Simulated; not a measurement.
TaN: single-point calculation

System: TaN (Fm-3m, 2 atoms in the cell).
Method: DFT PBE+D3(BJ), scalar-relativistic, plane waves, PAW, PAW set soft_1, no spin polarisation.

The structure derives from an entry of the Crystallography Open Database. Figures and captions count atoms from 1; the log counts them from 0 in places.

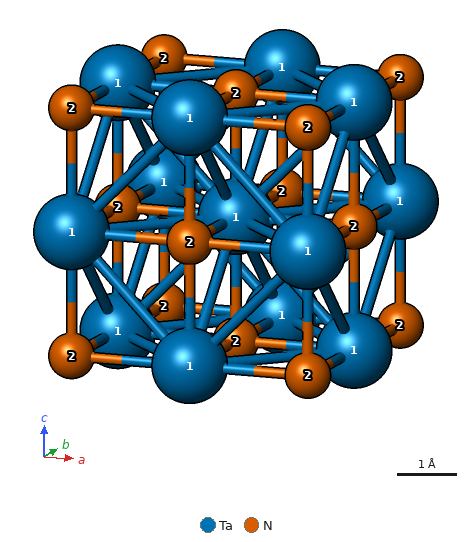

*The structure as given in the input (ball-and-stick view of the cell 4 times as large as that of the calculation, set on its symmetry axes, seen slightly off an axis; atoms are numbered from 1 in the order of the input).*

Near neighbours in the crystal (not all of them lie inside the picture): Ta has 6 N at 2.18 Å and 12 Ta at 3.08 Å; N has 6 Ta at 2.18 Å.

Input file
```yaml
crystal:
  lattice:
    - [0.0, 2.179, 2.179]
    - [2.179, 0.0, 2.179]
    - [2.179, 2.179, 0.0]
  atoms:
    - { symbol: Ta, position: [0.5, 0.5, 0.5] }
    - { symbol: "N", position: [0.0, 0.0, 0.0] }
basis:
  ecutwfc: 420
kpoints:
  mp_grid: { grid: [8, 8, 8] }
hamiltonian:
  xc: pbe
  pseudopotentials: { kind: paw, paw: { folder: soft_1 } }
  dispersion: d3bj
scf:
  occupations: { method: gaussian, width: 0.1 }
output:
  forces: true
  stress: true
  eigenvalues: true
```

Hardware: 4 threads of Arm Neoverse V2, 24 GiB of memory available, shared host.

Launch command:
```bash
dft run input.yaml --threads 4 --pin off --max-ram 12288MiB --backend cpu --events-out ev --progress --plain --runs-dir out
```

Log
```
Engine: dft, aarch64-unknown-linux-gnu
Pseudopotentials: kind: paw
Pseudopotential: Ta, paw, valence charge 13, recommended cutoff 420 eV (normal), [file]
Pseudopotential: N, paw, valence charge 5, recommended cutoff 420 eV (normal), [file]
Functional definition: PBE
  parameter kappa = 0.804
  parameter beta = 0.06672455060314922
  exchange = pbe_x(kappa = kappa, mu = beta*pi^2/3)
  correlation = pbe_c(beta = beta)
Crystal: 2 atoms, lattice volume = 20.692 Å³
Basis set: ecut = 420 eV, 411 PW (Γ), exchange–correlation on 48×48×48 points (8 copies of the dense FFT grid, shifted against one another)
Bands: 13, of which v1, the nominal top of the filled ones, is band 9 counted from 1 (8 counted from 0)
Symmetry: 48 space group operations
Space group: Fm-3m (ITA 225), of the structure as read, at distance tolerance 2.7e-5 Å
k-points: 29 of 512
Non-local potential: Ta, projectors of the file, l = 0: 3, l = 1: 2, l = 2: 2, l = 3: 1
Non-local potential: N, projectors of the file, l = 0: 2, l = 1: 2, l = 2: 1
PAW form: soft (Blöchl's): semilocal exchange-correlation on the pseudo side does not see the compensation charge
PAW one-centre angular grid: Ta, 590 points (default); XC on 64 Gauss nodes
PAW one-centre angular grid: N, 110 points (default); XC on 64 Gauss nodes
Initial density: superposition of atomic densities (chi_scale 0.1, normalization cell, long waves kept (reshape's long-wave potential 0.00 eV rms))
Initial wavefunctions: pseudopotential atomic-orbital guess
Functional: x = pbe(κ = 0.804, μ = 0.2195149727645171), c = pbe(β = 0.06672455060314922)
SCF iter   1: F=—  HF=-10319.974945 eV  |F-HF|=—  |Δ(HF+E_count)|=         —  Δρ=5.78e-2  dr2=7.34e-1  ethr=3.10e-3  ⟨swp⟩=5.1  Hψ=4005  notcnv=0
automatic band count: the SCF goes on with 17 bands, as 13 were too few: the levels above may hold too much charge
preconditioner: auto → none  [metal: Δε(μ)=0.121 eV  Ē_g=16.231 eV  σ=0.100 eV  W_gap=0.48  n_scr=8 (ndim 8)  ℏωp=25.8 eV  f_vac=0.000  D(μ)=0.49/eV (n_scr^D=0)  sad-step TF]
SCF iter   2: F=—  HF=-10319.916729 eV  |F-HF|=—  |Δ(HF+E_count)|=   5.82e-2  Δρ=4.10e-2  dr2=4.06e-1  ethr=3.10e-3  ⟨swp⟩=1.0  Hψ=725  notcnv=0
SCF iter   3: F=—  HF=-10319.824670 eV  |F-HF|=—  |Δ(HF+E_count)|=   9.21e-2  Δρ=3.43e-3  dr2=6.19e-4  ethr=2.25e-3  ⟨swp⟩=2.6  Hψ=699  notcnv=0  defer=4
SCF iter   4: F=—  HF=-10319.825238 eV  |F-HF|=—  |Δ(HF+E_count)|=   5.68e-4  Δρ=6.48e-4  dr2=1.09e-4  ethr=3.44e-6  ⟨swp⟩=2.6  Hψ=953  notcnv=0  defer=56
SCF iter   5: F=—  HF=-10319.825212 eV  |F-HF|=—  |Δ(HF+E_count)|=   2.57e-5  Δρ=7.75e-5  dr2=9.16e-7  ethr=6.04e-7  ⟨swp⟩=2.7  Hψ=661  notcnv=0  defer=56
SCF iter   6: F=—  HF=-10319.825209 eV  |F-HF|=—  |Δ(HF+E_count)|=   2.99e-6  Δρ=9.25e-6  dr2=8.35e-9  ethr=5.56e-10  ⟨swp⟩=8.5  Hψ=2379  notcnv=0
SCF iter   7: F=-10319.825209 eV  HF=-10319.825209 eV  |F-HF|=3.82e-11  |Δ(HF+E_count)|=   2.56e-9  Δρ=1.14e-6  dr2=9.35e-11  ethr=4.64e-11  ⟨swp⟩=2.0  Hψ=1328  notcnv=0
SCF 1 converged in 7 iterations: F = -10319.825209 eV  dr2 = 9.35e-11
  greatest PAW one-centre occupation: 0.999 electrons in one spin orbital (limit 2), on the Ta atom at site 0 (counted from 0), in its partial waves of l = 0
```

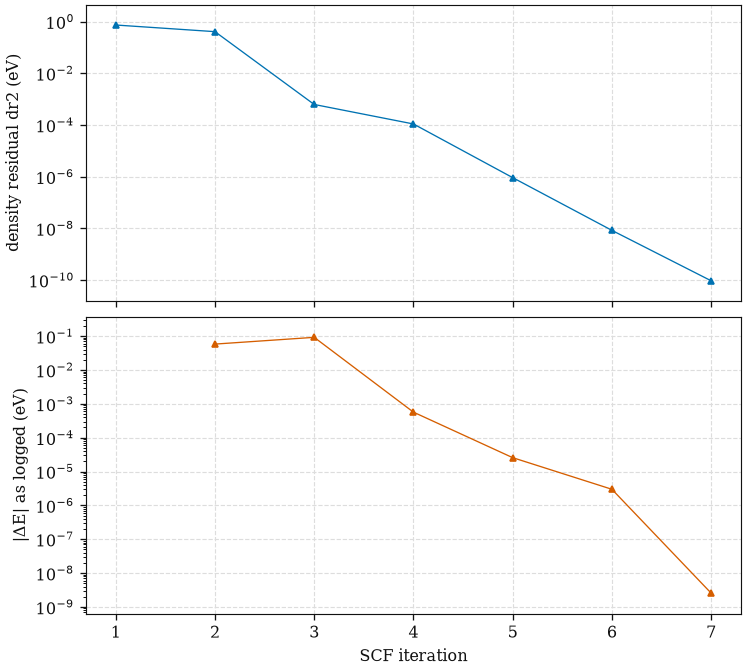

*Convergence of the self-consistent field: density residual dr2 and size of the energy change against the SCF iteration.*

The residual falls at every step.

```
SCF converged after 7 iterations
Free energy (F): -10319.825209 eV
Harris-Foulkes:  -10319.825209 eV  (|F-HF|=3.82e-11)
Internal energy: -10319.822184 eV  (E = F + TS)
E sigma→0 (E₀):  -10319.823697 eV
Entropy (-TS):   -0.003025 eV (-1.513 meV/atom)
Fermi energy:    22.292444 eV
--- Per-component energies (eV) ---
  E_band       = -35.519007
  E_kinetic    = 527.669156
  E_local      = -550.771884  (includes V_loc(G=0)·N_el)
  E_nonlocal   = 24.160428
  E_hartree    = 199.378089
  E_xc         = -382.687855
  E_vxc        = -311.771538  (∫ρ·V_xc dr)
  E_paw        = -8433.078117  (= ΣΔE_a)
  E_vpaw       = -123.562145  (= ΣTr[D̂ρ^β])
  E_aug_tail   = 0.000875  (compensation charges beyond the density's cutoff)
  E_ewald      = -1703.520548
  E_disp       = -0.972328  (pairwise vdW)
  E_smearing   = -0.003025  (= −TS)
  E_closure    = 0.000000  (closes the sum)
  Σ components = -10319.825209   (vs F -10319.825209, Δ=0.00e0)
--- Forces (eV/Å), atoms counted from 1 ---
  atom   1  Ta     0.00000000    -0.00000000    -0.00000000
  atom   2  N     -0.00000000     0.00000000     0.00000000
  max |Σ_I F_I| component: 3.84e-29 eV/Å
--- Stress (GPa, compression-positive) ---
        6.653842      -0.000000       0.000000
       -0.000000       6.653842      -0.000000
       -0.000000       0.000000       6.653842
  P = ⅓ Tr σ = 6.6538 GPa (66.538 kbar)
--- Band table (eV; the first three rows and the last of 29) ---
  k-point 0: bands = ["-47.1773", "-13.4012", "-13.4012", "-13.4012", "3.1602", "18.3132", "18.3132", "18.3132", "20.0676", "20.0676", "20.0676", "22.3319", "22.3319", "23.9746", "31.3761", "46.8470", "46.8470"]
  k-point 1: bands = ["-47.1678", "-13.5513", "-13.4145", "-13.4145", "3.5482", "16.7496", "17.2421", "17.2421", "20.6099", "20.6099", "20.6455", "23.7153", "23.7153", "25.0049", "32.5264", "43.0227", "44.4081"]
  k-point 2: bands = ["-47.1450", "-13.8977", "-13.4463", "-13.4463", "4.5475", "14.4187", "15.7789", "15.7789", "21.4440", "21.8425", "21.8425", "26.3037", "26.3037", "26.8218", "34.6213", "39.7679", "40.1613"]
  k-point 28: bands = ["-47.0912", "-13.9657", "-13.9657", "-13.7461", "5.1221", "14.6057", "15.3481", "15.3481", "22.0385", "22.0385", "25.9843", "26.5568", "26.9968", "32.5340", "34.4253", "34.4253", "37.8536"]
```

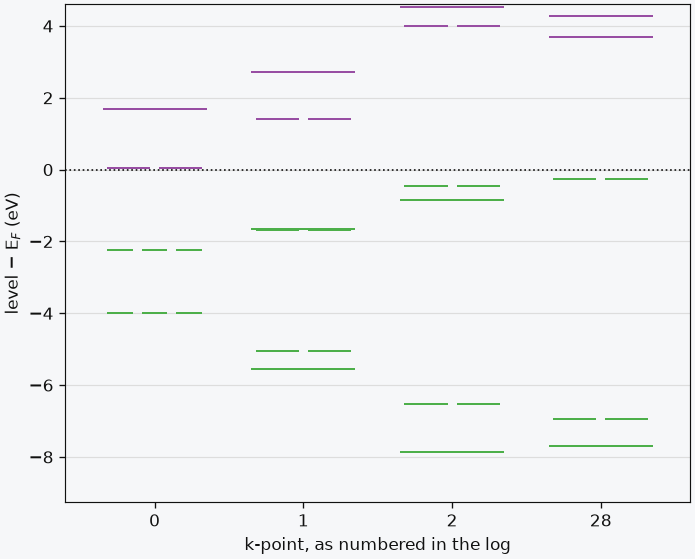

*Kohn–Sham levels near the Fermi level (dotted) at the few k-points that the log prints; levels within 0.02 eV of each other stand side by side.*

The system is metallic on the full mesh.

Key numbers

- outcome: converged
- space group (tolerance 0.01 Å): Fm-3m (225)
- electrons treated: 18
- free energy: −10319.8252 eV
- Fermi energy: 22.292 eV
- gap on the k-point mesh: none (metallic)
- pressure: 6.65 GPa
- largest force (length of the vector): under 0.001 eV/Å
- peak memory: 0.27 GiB

Remarks

Spin–orbit coupling is left out, which matters for Ta. The cell is under a pressure of 6.7 GPa at this level, so it is not at its equilibrium volume.

The PBE+D3(BJ) single point behind this (2 atoms in its input) took 0.38 s of wall time on 4 threads of Arm Neoverse V2. The machine was shared, so the time is rough. The program was a development build.
